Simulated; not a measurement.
**Run report: RbAlH₂, geometry relaxation (part 1 of 3)**

- system: RbAlH₂ (Cmc2₁, 8 atoms in the cell)
- method: DFT PBE, scalar-relativistic, plane waves, PAW, no spin polarisation

The structure derives from a Materials Project entry. It belongs to a series of runs on one base structure; here: 4 of 8 H taken out, relaxed.

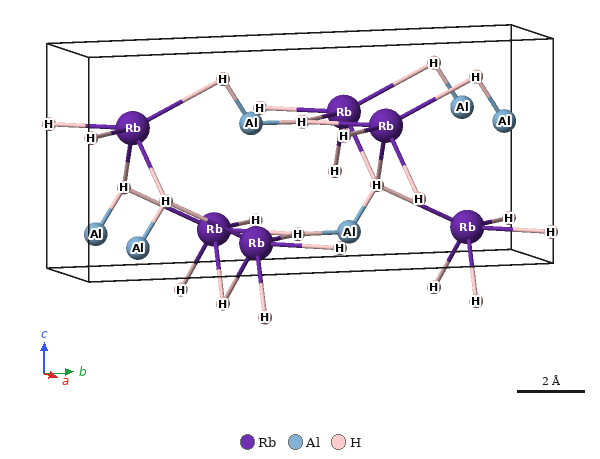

*The input geometry (ball-and-stick view of the cell 2 times as large as that of the calculation, set on its symmetry axes, seen slightly off an axis; bonded neighbours outside the cell are drawn too).*

Input file:
```yaml
crystal:
  lattice:
    - [1.9134908567, -7.3696486549, 0.0]
    - [1.9134908567, 7.3696486549, 0.0]
    - [0.0, 0.0, 6.7738411037]
  atoms:
    - { symbol: Rb, position: [0.6396479699, 0.3603520301, 0.1427394975] }
    - { symbol: Rb, position: [0.3603520301, 0.6396479699, 0.6427394975] }
    - { symbol: Al, position: [0.8944551726, 0.1055448274, 0.1424045465] }
    - { symbol: Al, position: [0.1055448274, 0.8944551726, 0.6424045465] }
    - { symbol: H, position: [-0.004814438, 1.004814438, 0.6407955297] }
    - { symbol: H, position: [1.004814438, -0.004814438, 0.1407955297] }
    - { symbol: H, position: [0.8340068634, 0.1659931366, 0.3453832512] }
    - { symbol: H, position: [0.1659931366, 0.8340068634, 0.8453832512] }
basis:
  ecutwfc: 420
kpoints:
  mp_grid: { grid: [6, 6, 4] }
hamiltonian:
  xc: pbe
scf:
  occupations: { method: gaussian, width: 0.1 }
output:
  forces: true
  stress: true
  eigenvalues: true
relax:
  adjacent_minimum: "off"
  f_tol: 0.0325
  max_steps: 70
  cell: { stress_tol: 0.24 }
```

Hardware: 2 threads of Arm Neoverse V1, 24 GiB of memory available, shared host.

Run as:
```bash
dft run input.yaml --threads 2 --pin off --max-ram 5120MiB --backend cpu --events-out ev --progress --plain --runs-dir out
```

The program's output:
```
Engine: dft, aarch64-unknown-linux-gnu
Pseudopotentials: kind: paw
Pseudopotential: Rb, paw, valence charge 9, recommended cutoff 420 eV (normal), Rb.paw
Pseudopotential: Al, paw, valence charge 3, recommended cutoff 420 eV (normal), Al.paw
Pseudopotential: H, paw, valence charge 1, recommended cutoff 420 eV (normal), H.paw
Functional definition: PBE
  parameter kappa = 0.804
  parameter beta = 0.06672455060314922
  exchange = pbe_x(kappa = kappa, mu = beta*pi^2/3)
  correlation = pbe_c(beta = beta)
Crystal: 8 atoms, lattice volume = 191.046 Å³
Basis set: ecut = 420 eV, 3717 PW (Γ), exchange–correlation on 108×108×96 points (8 copies of the dense FFT grid, shifted against one another)
Bands: 22, of which v1, the nominal top of the filled ones, is band 14 counted from 1 (13 counted from 0)
Symmetry: 4 space group operations
Space group: Cmc21 (ITA 36), of the structure as read, at distance tolerance 5.8e-5 Å
k-points: 39 of 144 (time reversal used)
Non-local potential: Rb, projectors of the file, l = 0: 3, l = 1: 2, l = 2: 2
Non-local potential: Al, projectors of the file, l = 0: 2, l = 1: 2, l = 2: 1
Non-local potential: H, projectors of the file, l = 0: 2, l = 1: 1
PAW form: soft (Blöchl's): semilocal exchange-correlation on the pseudo side does not see the compensation charge
PAW one-centre angular grid: Rb, 110 points (default); XC on 64 Gauss nodes
PAW one-centre angular grid: Al, 110 points (default); XC on 64 Gauss nodes
PAW one-centre angular grid: H, 110 points (default); XC on 64 Gauss nodes
Initial density: superposition of atomic densities (neutral atoms: chi_scale 0, normalization atom), corrected by the library's trained network
Initial wavefunctions: pseudopotential atomic-orbital guess
Functional: x = pbe(κ = 0.804, μ = 0.2195149727645171), c = pbe(β = 0.06672455060314922)
SCF iter   1: F=—  HF=-7671.717667 eV  |F-HF|=—  |Δ(HF+E_count)|=         —  Δρ=4.77e-3  dr2=8.95e-2  ethr=1.77e-3  ⟨swp⟩=7.7  Hψ=5159  notcnv=0  defer=2
preconditioner: auto → Resta (q_TF=auto, 1.981 Å⁻¹)  ε∞=2.5  [insulator: Δε(μ)=0.140 eV  Ē_g=10.758 eV  σ=0.100 eV  W_gap=0.67  n_scr=28 (ndim 8)  ℏωp=13.2 eV  f_vac=0.003  D(μ)=0.58/eV (n_scr^D=0)  ε∞_Penn≈2.5]
SCF iter   2: F=—  HF=-7671.706529 eV  |F-HF|=—  |Δ(HF+E_count)|=   1.11e-2  Δρ=2.14e-3  dr2=1.83e-2  ethr=3.20e-4  ⟨swp⟩=1.0  Hψ=1172  notcnv=0  defer=3
SCF iter   3: F=—  HF=-7671.706929 eV  |F-HF|=—  |Δ(HF+E_count)|=   4.00e-4  Δρ=3.94e-4  dr2=5.45e-4  ethr=6.54e-5  ⟨swp⟩=2.0  Hψ=834  notcnv=0  defer=3
SCF iter   4: F=—  HF=-7671.707397 eV  |F-HF|=—  |Δ(HF+E_count)|=   4.68e-4  Δρ=1.40e-4  dr2=8.59e-5  ethr=1.95e-6  ⟨swp⟩=3.0  Hψ=1240  notcnv=0  defer=3
SCF iter   5: F=—  HF=-7671.707286 eV  |F-HF|=—  |Δ(HF+E_count)|=   1.11e-4  Δρ=3.19e-5  dr2=2.85e-6  ethr=3.07e-7  ⟨swp⟩=2.8  Hψ=1226  notcnv=0  defer=3
SCF iter   6: F=—  HF=-7671.707290 eV  |F-HF|=—  |Δ(HF+E_count)|=   4.04e-6  Δρ=8.88e-6  dr2=2.83e-7  ethr=1.02e-8  ⟨swp⟩=2.0  Hψ=992  notcnv=0  defer=3
SCF iter   7: F=-7671.707291 eV  HF=-7671.707291 eV  |F-HF|=2.55e-8  |Δ(HF+E_count)|=   3.42e-7  Δρ=2.13e-6  dr2=1.39e-8  ethr=3.57e-10  ⟨swp⟩=10.9  Hψ=4884  notcnv=0
SCF 1 converged in 7 iterations: F = -7671.707291 eV  dr2 = 1.39e-8
  greatest PAW one-centre occupation: 0.973 electrons in one spin orbital (limit 2), on the Rb atom at site 1 (counted from 0), in its partial waves of l = 0
relax step   1: F+E_penalty+E_count = -7671.70729068 eV  Δ(F+E_penalty+E_count) = +0.000e0 eV  max|allowed force component| = 7.751e-1 eV/Å  Δτ_max = 0.0000 Å  P = -0.178 GPa  Ω = 191.046 Å³  (7 SCF iters, dr2 threshold 1.00e-7 eV, accepted)
Crystal: 8 atoms, lattice volume = 184.220 Å³
Basis set: ecut = 420 eV, 3601 PW (Γ), exchange–correlation on 108×108×96 points (8 copies of the dense FFT grid, shifted against one another)
Initial density: handed on by an earlier stage of this run
Initial wavefunctions: those handed on with the density
iter 1 solved again at ethr=4.64e-4 eV; its pass at ethr=3.10e-3 eV (dr2=1.30e-1 eV) is discarded
SCF iter   1: F=—  HF=-7672.132554 eV  |F-HF|=—  |Δ(HF+E_count)|=         —  Δρ=7.75e-3  dr2=1.30e-1  ethr=4.64e-4  ⟨swp⟩=1.2  Hψ=6213  notcnv=0
preconditioner: auto → Resta (q_TF=auto, 1.993 Å⁻¹)  ε∞=2.5  [insulator: Δε(μ)=0.167 eV  Ē_g=10.806 eV  σ=0.100 eV  W_gap=0.65  n_scr=20 (ndim 8)  ℏωp=13.4 eV  f_vac=0.002  D(μ)=1.85/eV (n_scr^D=8)  ε∞_Penn≈2.5]
SCF iter   2: F=—  HF=-7672.113439 eV  |F-HF|=—  |Δ(HF+E_count)|=   1.91e-2  Δρ=4.07e-3  dr2=3.65e-2  ethr=4.64e-4  ⟨swp⟩=1.0  Hψ=858  notcnv=0
SCF iter   3: F=—  HF=-7672.109990 eV  |F-HF|=—  |Δ(HF+E_count)|=   3.45e-3  Δρ=3.55e-4  dr2=2.81e-4  ethr=1.30e-4  ⟨swp⟩=2.0  Hψ=1072  notcnv=0
SCF iter   4: F=—  HF=-7672.110167 eV  |F-HF|=—  |Δ(HF+E_count)|=   1.78e-4  Δρ=9.94e-5  dr2=2.73e-5  ethr=1.00e-6  ⟨swp⟩=2.0  Hψ=1124  notcnv=0
SCF iter   5: F=—  HF=-7672.110195 eV  |F-HF|=—  |Δ(HF+E_count)|=   2.81e-5  Δρ=2.68e-5  dr2=3.01e-6  ethr=9.75e-8  ⟨swp⟩=2.0  Hψ=1328  notcnv=0
SCF iter   6: F=-7672.110197 eV  HF=-7672.110197 eV  |F-HF|=1.00e-7  |Δ(HF+E_count)|=   1.65e-6  Δρ=6.87e-6  dr2=1.41e-7  ethr=2.86e-9  ⟨swp⟩=8.2  Hψ=4529  notcnv=0
SCF 2 converged in 6 iterations: F = -7672.110197 eV  dr2 = 1.41e-7
relax step   2: F+E_penalty+E_count = -7672.11019718 eV  Δ(F+E_penalty+E_count) = -4.029e-1 eV  max|allowed force component| = 1.896e-1 eV/Å  Δτ_max = 0.1705 Å  P = -0.291 GPa  Ω = 184.220 Å³  energy of the carried Pulay correction = +2.139e-3 eV  (6 SCF iters, dr2 threshold 8.00e-7 eV, accepted)
Crystal: 8 atoms, lattice volume = 182.944 Å³
Basis set: ecut = 420 eV, 3565 PW (Γ), exchange–correlation on 108×108×96 points (8 copies of the dense FFT grid, shifted against one another)
iter 1 solved again at ethr=4.06e-4 eV; its pass at ethr=3.10e-3 eV (dr2=1.14e-1 eV) is discarded
SCF iter   1: F=—  HF=-7672.319110 eV  |F-HF|=—  |Δ(HF+E_count)|=         —  Δρ=6.77e-3  dr2=1.14e-1  ethr=4.06e-4  ⟨swp⟩=1.1  Hψ=6277  notcnv=0
preconditioner: auto → Resta (q_TF=auto, 1.995 Å⁻¹)  ε∞=2.5  [insulator: Δε(μ)=0.210 eV  Ē_g=10.908 eV  σ=0.100 eV  W_gap=0.85  n_scr=24 (ndim 8)  ℏωp=13.4 eV  f_vac=0.003  D(μ)=0.49/eV (n_scr^D=0)  ε∞_Penn≈2.5]
SCF iter   2: F=—  HF=-7672.294681 eV  |F-HF|=—  |Δ(HF+E_count)|=   2.44e-2  Δρ=3.16e-3  dr2=1.98e-2  ethr=4.06e-4  ⟨swp⟩=1.1  Hψ=860  notcnv=0
SCF iter   3: F=—  HF=-7672.290592 eV  |F-HF|=—  |Δ(HF+E_count)|=   4.09e-3  Δρ=4.71e-4  dr2=4.29e-4  ethr=7.09e-5  ⟨swp⟩=2.0  Hψ=999  notcnv=0
SCF iter   4: F=—  HF=-7672.290600 eV  |F-HF|=—  |Δ(HF+E_count)|=   8.28e-6  Δρ=1.10e-4  dr2=3.64e-5  ethr=1.53e-6  ⟨swp⟩=2.6  Hψ=1293  notcnv=0
SCF iter   5: F=—  HF=-7672.290610 eV  |F-HF|=—  |Δ(HF+E_count)|=   1.03e-5  Δρ=3.05e-5  dr2=2.24e-6  ethr=1.30e-7  ⟨swp⟩=2.9  Hψ=1343  notcnv=0
SCF iter   6: F=-7672.290613 eV  HF=-7672.290613 eV  |F-HF|=7.58e-8  |Δ(HF+E_count)|=   2.80e-6  Δρ=6.25e-6  dr2=1.18e-7  ethr=2.86e-9  ⟨swp⟩=8.3  Hψ=4488  notcnv=0
SCF 3 converged in 6 iterations: F = -7672.290613 eV  dr2 = 1.18e-7
relax step   3: F+E_penalty+E_count = -7672.29061313 eV  Δ(F+E_penalty+E_count) = -1.804e-1 eV  max|allowed force component| = 3.076e-1 eV/Å  Δτ_max = 0.1306 Å  P = -0.806 GPa  Ω = 182.944 Å³  energy of the carried Pulay correction = +2.548e-3 eV  (6 SCF iters, dr2 threshold 8.00e-7 eV, accepted)
Crystal: 8 atoms, lattice volume = 176.385 Å³
Basis set: ecut = 420 eV, 3481 PW (Γ), exchange–correlation on 108×108×96 points (8 copies of the dense FFT grid, shifted against one another)
iter 1 solved again at ethr=1.80e-4 eV; its pass at ethr=3.10e-3 eV (dr2=5.03e-2 eV) is discarded
SCF iter   1: F=—  HF=-7672.417861 eV  |F-HF|=—  |Δ(HF+E_count)|=         —  Δρ=4.22e-3  dr2=5.00e-2  ethr=1.80e-4  ⟨swp⟩=1.8  Hψ=6035  notcnv=0
preconditioner: auto → Resta (q_TF=auto, 2.008 Å⁻¹)  ε∞=2.5  [insulator: Δε(μ)=0.504 eV  Ē_g=11.060 eV  σ=0.100 eV  W_gap=1.00  n_scr=24 (ndim 8)  ℏωp=13.7 eV  f_vac=0.000  D(μ)=0.00/eV (n_scr^D=0)  ε∞_Penn≈2.5]
SCF iter   2: F=—  HF=-7672.407276 eV  |F-HF|=—  |Δ(HF+E_count)|=   1.06e-2  Δρ=1.93e-3  dr2=8.76e-3  ethr=1.79e-4  ⟨swp⟩=1.2  Hψ=885  notcnv=0
SCF iter   3: F=—  HF=-7672.405618 eV  |F-HF|=—  |Δ(HF+E_count)|=   1.66e-3  Δρ=3.68e-4  dr2=3.49e-4  ethr=3.13e-5  ⟨swp⟩=2.0  Hψ=989  notcnv=0
SCF iter   4: F=—  HF=-7672.405582 eV  |F-HF|=—  |Δ(HF+E_count)|=   3.56e-5  Δρ=9.17e-5  dr2=2.73e-5  ethr=1.24e-6  ⟨swp⟩=2.4  Hψ=1311  notcnv=0
SCF iter   5: F=—  HF=-7672.405594 eV  |F-HF|=—  |Δ(HF+E_count)|=   1.15e-5  Δρ=2.33e-5  dr2=1.14e-6  ethr=9.74e-8  ⟨swp⟩=2.8  Hψ=1272  notcnv=0
SCF iter   6: F=-7672.405596 eV  HF=-7672.405596 eV  |F-HF|=7.40e-8  |Δ(HF+E_count)|=   2.09e-6  Δρ=4.71e-6  dr2=5.50e-8  ethr=2.86e-9  ⟨swp⟩=8.0  Hψ=4405  notcnv=0
SCF 4 converged in 6 iterations: F = -7672.405596 eV  dr2 = 5.50e-8
relax step   4: F+E_penalty+E_count = -7672.40559569 eV  Δ(F+E_penalty+E_count) = -1.150e-1 eV  max|allowed force component| = 1.037e-1 eV/Å  Δτ_max = 0.0452 Å  P = -0.344 GPa  Ω = 176.385 Å³  energy of the carried Pulay correction = +4.693e-3 eV  (6 SCF iters, dr2 threshold 8.00e-7 eV, accepted)
Crystal: 8 atoms, lattice volume = 170.512 Å³
Basis set: ecut = 420 eV, 3357 PW (Γ), exchange–correlation on 108×108×96 points (8 copies of the dense FFT grid, shifted against one another)
iter 1 solved again at ethr=3.74e-4 eV; its pass at ethr=3.10e-3 eV (dr2=1.05e-1 eV) is discarded
SCF iter   1: F=—  HF=-7672.477127 eV  |F-HF|=—  |Δ(HF+E_count)|=         —  Δρ=8.98e-3  dr2=1.05e-1  ethr=3.74e-4  ⟨swp⟩=1.1  Hψ=5548  notcnv=0
preconditioner: auto → Resta (q_TF=auto, 2.019 Å⁻¹)  ε∞=2.6  [insulator: Δε(μ)=0.490 eV  Ē_g=11.144 eV  σ=0.100 eV  W_gap=1.00  n_scr=24 (ndim 8)  ℏωp=13.9 eV  f_vac=0.000  D(μ)=0.00/eV (n_scr^D=0)  ε∞_Penn≈2.6]
SCF iter   2: F=—  HF=-7672.458211 eV  |F-HF|=—  |Δ(HF+E_count)|=   1.89e-2  Δρ=4.55e-3  dr2=2.83e-2  ethr=3.74e-4  ⟨swp⟩=1.0  Hψ=858  notcnv=0
SCF iter   3: F=—  HF=-7672.451852 eV  |F-HF|=—  |Δ(HF+E_count)|=   6.36e-3  Δρ=2.15e-4  dr2=1.18e-4  ethr=1.01e-4  ⟨swp⟩=2.0  Hψ=937  notcnv=0
SCF iter   4: F=—  HF=-7672.451762 eV  |F-HF|=—  |Δ(HF+E_count)|=   8.96e-5  Δρ=6.61e-5  dr2=1.07e-5  ethr=4.22e-7  ⟨swp⟩=2.0  Hψ=1092  notcnv=0
SCF iter   5: F=—  HF=-7672.451773 eV  |F-HF|=—  |Δ(HF+E_count)|=   1.07e-5  Δρ=1.77e-5  dr2=8.92e-7  ethr=3.81e-8  ⟨swp⟩=2.4  Hψ=1269  notcnv=0
SCF iter   6: F=-7672.451773 eV  HF=-7672.451773 eV  |F-HF|=4.37e-9  |Δ(HF+E_count)|=   4.56e-7  Δρ=5.13e-6  dr2=1.07e-7  ethr=2.86e-9  ⟨swp⟩=6.9  Hψ=4191  notcnv=0
SCF 5 converged in 6 iterations: F = -7672.451773 eV  dr2 = 1.07e-7
relax step   5: F+E_penalty+E_count = -7672.45177309 eV  Δ(F+E_penalty+E_count) = -4.618e-2 eV  max|allowed force component| = 7.282e-2 eV/Å  Δτ_max = 0.1568 Å  P = -0.120 GPa  Ω = 170.512 Å³  energy of the carried Pulay correction = +6.680e-3 eV  (6 SCF iters, dr2 threshold 8.00e-7 eV, accepted)
Crystal: 8 atoms, lattice volume = 163.618 Å³
Basis set: ecut = 420 eV, 3193 PW (Γ), exchange–correlation on 108×108×96 points (8 copies of the dense FFT grid, shifted against one another)
iter 1 solved again at ethr=6.11e-4 eV; its pass at ethr=3.10e-3 eV (dr2=1.71e-1 eV) is discarded
SCF iter   1: F=—  HF=-7672.515834 eV  |F-HF|=—  |Δ(HF+E_count)|=         —  Δρ=1.18e-2  dr2=1.73e-1  ethr=6.11e-4  ⟨swp⟩=1.1  Hψ=5662  notcnv=0
preconditioner: auto → Resta (q_TF=auto, 2.033 Å⁻¹)  ε∞=2.6  [insulator: Δε(μ)=0.420 eV  Ē_g=11.200 eV  σ=0.100 eV  W_gap=1.00  n_scr=20 (ndim 8)  ℏωp=14.2 eV  f_vac=0.000  D(μ)=0.01/eV (n_scr^D=0)  ε∞_Penn≈2.6]
SCF iter   2: F=—  HF=-7672.486720 eV  |F-HF|=—  |Δ(HF+E_count)|=   2.91e-2  Δρ=6.04e-3  dr2=4.66e-2  ethr=6.11e-4  ⟨swp⟩=1.0  Hψ=858  notcnv=0
SCF iter   3: F=—  HF=-7672.476969 eV  |F-HF|=—  |Δ(HF+E_count)|=   9.75e-3  Δρ=3.91e-4  dr2=3.87e-4  ethr=1.66e-4  ⟨swp⟩=1.8  Hψ=934  notcnv=0
SCF iter   4: F=—  HF=-7672.476958 eV  |F-HF|=—  |Δ(HF+E_count)|=   1.04e-5  Δρ=1.20e-4  dr2=3.58e-5  ethr=1.38e-6  ⟨swp⟩=2.2  Hψ=1269  notcnv=0
SCF iter   5: F=—  HF=-7672.476874 eV  |F-HF|=—  |Δ(HF+E_count)|=   8.44e-5  Δρ=3.74e-5  dr2=2.48e-6  ethr=1.28e-7  ⟨swp⟩=2.0  Hψ=1092  notcnv=0
SCF iter   6: F=-7672.476877 eV  HF=-7672.476877 eV  |F-HF|=1.57e-7  |Δ(HF+E_count)|=   2.77e-6  Δρ=6.48e-6  dr2=8.65e-8  ethr=1.22e-9  ⟨swp⟩=7.9  Hψ=4655  notcnv=0
SCF 6 converged in 6 iterations: F = -7672.476877 eV  dr2 = 8.65e-8
relax step   6: F+E_penalty+E_count = -7672.47687672 eV  Δ(F+E_penalty+E_count) = -2.510e-2 eV  max|allowed force component| = 1.807e-1 eV/Å  Δτ_max = 0.1950 Å  P = -0.177 GPa  Ω = 163.618 Å³  energy of the carried Pulay correction = +9.097e-3 eV  (6 SCF iters, dr2 threshold 3.40e-7 eV, accepted)
Crystal: 8 atoms, lattice volume = 161.771 Å³
Basis set: ecut = 420 eV, 3163 PW (Γ), exchange–correlation on 108×108×96 points (8 copies of the dense FFT grid, shifted against one another)
iter 1 solved again at ethr=4.05e-4 eV; its pass at ethr=3.10e-3 eV (dr2=1.13e-1 eV) is discarded
SCF iter   1: F=—  HF=-7672.535760 eV  |F-HF|=—  |Δ(HF+E_count)|=         —  Δρ=9.56e-3  dr2=1.14e-1  ethr=4.05e-4  ⟨swp⟩=1.1  Hψ=5715  notcnv=0
preconditioner: auto → Resta (q_TF=auto, 2.037 Å⁻¹)  ε∞=2.6  [insulator: Δε(μ)=0.345 eV  Ē_g=11.230 eV  σ=0.100 eV  W_gap=0.99  n_scr=24 (ndim 8)  ℏωp=14.3 eV  f_vac=0.000  D(μ)=0.05/eV (n_scr^D=0)  ε∞_Penn≈2.6]
SCF iter   2: F=—  HF=-7672.516923 eV  |F-HF|=—  |Δ(HF+E_count)|=   1.88e-2  Δρ=4.95e-3  dr2=3.08e-2  ethr=4.05e-4  ⟨swp⟩=1.0  Hψ=858  notcnv=0
SCF iter   3: F=—  HF=-7672.510331 eV  |F-HF|=—  |Δ(HF+E_count)|=   6.59e-3  Δρ=2.60e-4  dr2=2.04e-4  ethr=1.10e-4  ⟨swp⟩=1.5  Hψ=887  notcnv=0
SCF iter   4: F=—  HF=-7672.510233 eV  |F-HF|=—  |Δ(HF+E_count)|=   9.78e-5  Δρ=1.01e-4  dr2=2.27e-5  ethr=7.28e-7  ⟨swp⟩=2.1  Hψ=1292  notcnv=0
SCF iter   5: F=—  HF=-7672.510243 eV  |F-HF|=—  |Δ(HF+E_count)|=   9.69e-6  Δρ=2.94e-5  dr2=1.79e-6  ethr=8.10e-8  ⟨swp⟩=2.5  Hψ=1331  notcnv=0
SCF iter   6: F=-7672.510244 eV  HF=-7672.510244 eV  |F-HF|=5.76e-8  |Δ(HF+E_count)|=   1.57e-6  Δρ=5.24e-6  dr2=5.31e-8  ethr=2.86e-9  ⟨swp⟩=7.5  Hψ=4335  notcnv=0
SCF 7 converged in 6 iterations: F = -7672.510244 eV  dr2 = 5.31e-8
relax step   7: F+E_penalty+E_count = -7672.51024440 eV  Δ(F+E_penalty+E_count) = -3.337e-2 eV  max|allowed force component| = 4.811e-2 eV/Å  Δτ_max = 0.1531 Å  P = -0.092 GPa  Ω = 161.771 Å³  energy of the carried Pulay correction = +9.761e-3 eV  (6 SCF iters, dr2 threshold 8.00e-7 eV, accepted)
Crystal: 8 atoms, lattice volume = 158.040 Å³
Basis set: ecut = 420 eV, 3083 PW (Γ), exchange–correlation on 108×108×96 points (8 copies of the dense FFT grid, shifted against one another)
iter 1 solved again at ethr=6.14e-4 eV; its pass at ethr=3.10e-3 eV (dr2=1.72e-1 eV) is discarded
SCF iter   1: F=—  HF=-7672.580447 eV  |F-HF|=—  |Δ(HF+E_count)|=         —  Δρ=1.13e-2  dr2=1.75e-1  ethr=6.14e-4  ⟨swp⟩=1.1  Hψ=5779  notcnv=0
preconditioner: auto → Resta (q_TF=auto, 2.045 Å⁻¹)  ε∞=2.7  [insulator: Δε(μ)=0.287 eV  Ē_g=11.263 eV  σ=0.100 eV  W_gap=0.96  n_scr=24 (ndim 8)  ℏωp=14.5 eV  f_vac=0.000  D(μ)=0.12/eV (n_scr^D=0)  ε∞_Penn≈2.7]
SCF iter   2: F=—  HF=-7672.550053 eV  |F-HF|=—  |Δ(HF+E_count)|=   3.04e-2  Δρ=5.88e-3  dr2=4.44e-2  ethr=6.14e-4  ⟨swp⟩=1.0  Hψ=858  notcnv=0
SCF iter   3: F=—  HF=-7672.540607 eV  |F-HF|=—  |Δ(HF+E_count)|=   9.45e-3  Δρ=5.12e-4  dr2=1.01e-3  ethr=1.59e-4  ⟨swp⟩=1.4  Hψ=907  notcnv=0
SCF iter   4: F=—  HF=-7672.540465 eV  |F-HF|=—  |Δ(HF+E_count)|=   1.42e-4  Δρ=1.47e-4  dr2=3.70e-5  ethr=3.62e-6  ⟨swp⟩=2.3  Hψ=1276  notcnv=0
SCF iter   5: F=—  HF=-7672.540389 eV  |F-HF|=—  |Δ(HF+E_count)|=   7.57e-5  Δρ=3.97e-5  dr2=2.35e-6  ethr=1.32e-7  ⟨swp⟩=2.2  Hψ=1271  notcnv=0
SCF iter   6: F=-7672.540392 eV  HF=-7672.540392 eV  |F-HF|=8.38e-8  |Δ(HF+E_count)|=   2.84e-6  Δρ=5.54e-6  dr2=6.32e-8  ethr=5.17e-10  ⟨swp⟩=5.3  Hψ=4747  notcnv=0
SCF 8 converged in 6 iterations: F = -7672.540392 eV  dr2 = 6.32e-8
relax step   8: F+E_penalty+E_count = -7672.54039209 eV  Δ(F+E_penalty+E_count) = -3.015e-2 eV  max|allowed force component| = 1.565e-1 eV/Å  Δτ_max = 0.1982 Å  P = -0.135 GPa  Ω = 158.040 Å³  energy of the carried Pulay correction = +1.112e-2 eV  (6 SCF iters, dr2 threshold 1.45e-7 eV, accepted)
Crystal: 8 atoms, lattice volume = 154.306 Å³
Basis set: ecut = 420 eV, 3035 PW (Γ), exchange–correlation on 108×108×96 points (8 copies of the dense FFT grid, shifted against one another)
iter 1 solved again at ethr=7.27e-4 eV; its pass at ethr=3.10e-3 eV (dr2=2.04e-1 eV) is discarded
```

The PBE cell relaxation behind this (8 atoms in its input) took 92 s of wall time on 2 threads of Arm Neoverse V1. The machine was shared with other jobs. The program was a development build.
